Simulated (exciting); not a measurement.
# The S L₂,₃ edge of KLuS₂ from the Bethe–Salpeter equation

KLuS₂ in the trigonal space group R3̄m, with a = 3.949 Å and c = 21.871 Å. The absorbing S atom has three Lu at 2.71 Å and three K at 3.15 Å as nearest neighbours. The S L₂,₃ edge comes from the Bethe–Salpeter equation on LDA bands in exciting, an all-electron program, with 44 empty bands on 3 × 3 × 3 k-points and a Lorentzian half width of 0.45 eV. The curves differ in how much of the interaction between the excited electron and the core hole they keep.

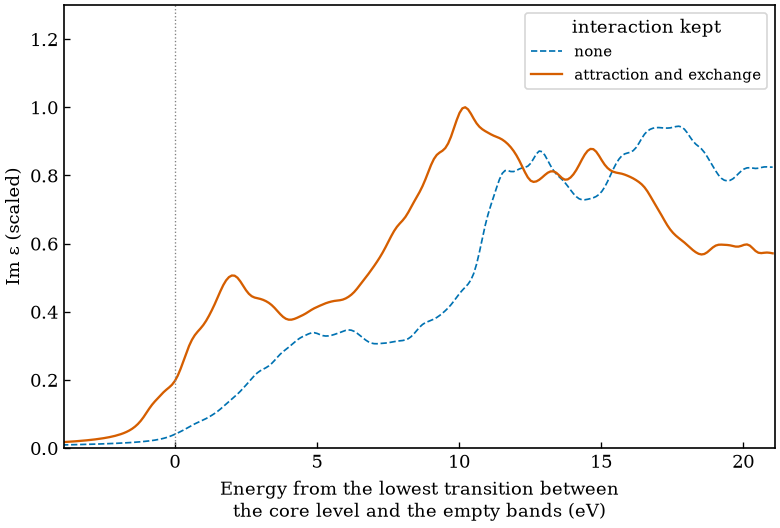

In the range drawn the curve without any interaction is highest at 17.7 eV, the one with the full interaction at 10.2 eV. Of the absorption drawn, the part below 3 eV rises from 4 to 11 %: the attraction between the electron and the hole moves weight down. The first bright line lies 0.9 eV below the plot's zero: there the electron is bound to the core hole, though the broadening merges the line with its neighbours. On 27 k-points such energies aren't converged. With 27 k-points the small features at higher energy aren't all real.

Values given without a source come from calculations.

Measured cost of this study's runs, whether or not they are used above (exciting, LDA, LAPW, KLuS2, 4 atoms, k-mesh 3×3×3), on shared hosts:

| run | empty bands | hardware | runs | wall time |
| --- | --- | --- | --- | --- |
| SCF | – | 4 MPI ranks of Intel Xeon at 2.70GHz | 2 | 66 to 68 s each |
| core-level BSE | 44 | 4 MPI ranks of Intel Xeon at 2.70GHz | 1 | 40 min |
| independent-particle core spectrum, from stored matrix elements | 44 | 4 threads of Intel Xeon at 2.70GHz | 1 | 4.5 s |

Each time is that of one step. Some steps read the files of earlier runs, which need not all be listed here.
